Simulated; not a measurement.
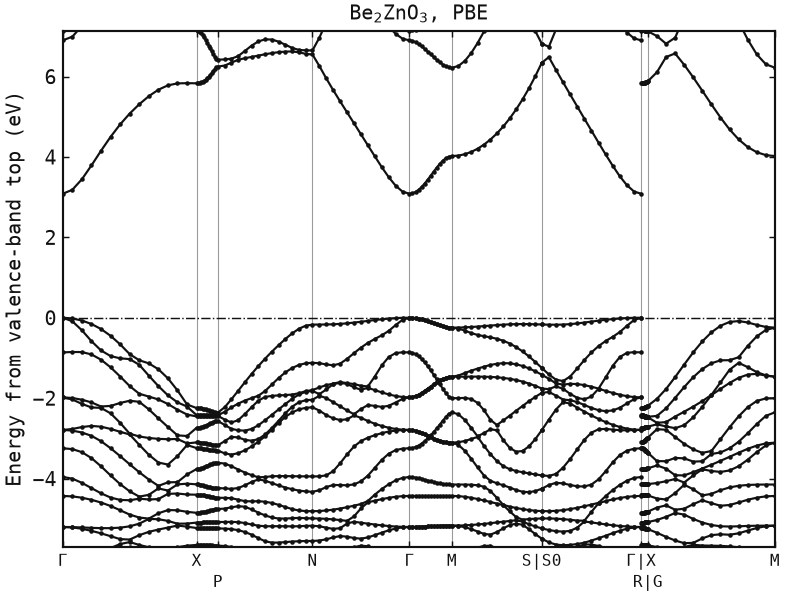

Band structure. Energies are counted from the top of the valence band.

> Which Bravais lattice do the labels of the path belong to?

A body-centred tetragonal lattice: the path Γ–X–P–N–Γ–M–S|S0–Γ|X–R|G–M runs through the special points of its Brillouin zone.

System: Be2ZnO3, space group I-4m2 (No. 119), 6 atoms in the cell; a = 6.64 Å, b = 6.64 Å, c = 6.64 Å, α = 155.27°, β = 155.27°, γ = 35.26°.

DFT PBE, scalar-relativistic, plane waves, PAW, no spin polarisation, 12×12×12 k mesh, 420 eV cutoff.

> Read off the fundamental gap and say whether it is direct.

The material is gapped. The gap along this path is 3.08 eV and direct: both edges lie at Γ.

> What are the direct gaps at P, X and Γ?

The direct gaps are 8.61 eV at P, 8.08 eV at X and 3.08 eV at Γ.

> How many bands meet at the valence-band top?

Two bands meet at the valence-band top at Γ: it is doubly degenerate (spin aside).

> How much do the top valence band and the lowest conduction band disperse along the path?

The top valence band spans 2.4 eV and the lowest conduction band 3.5 eV.

The structure is an invented one, so it need not be a known or stable phase.

The PBE single point behind this (6 atoms in its input) took 5.3 min of wall time on one thread of Intel Xeon at 2.5 GHz (Skylake/Cascade Lake), with a peak memory of 0.7 GiB. The command was `dft run input.yaml --threads 1 --pin off --max-ram 2560MiB --backend cpu --events-out ev --progress --plain --runs-dir out`. The host was shared with other jobs. The program was a development build.
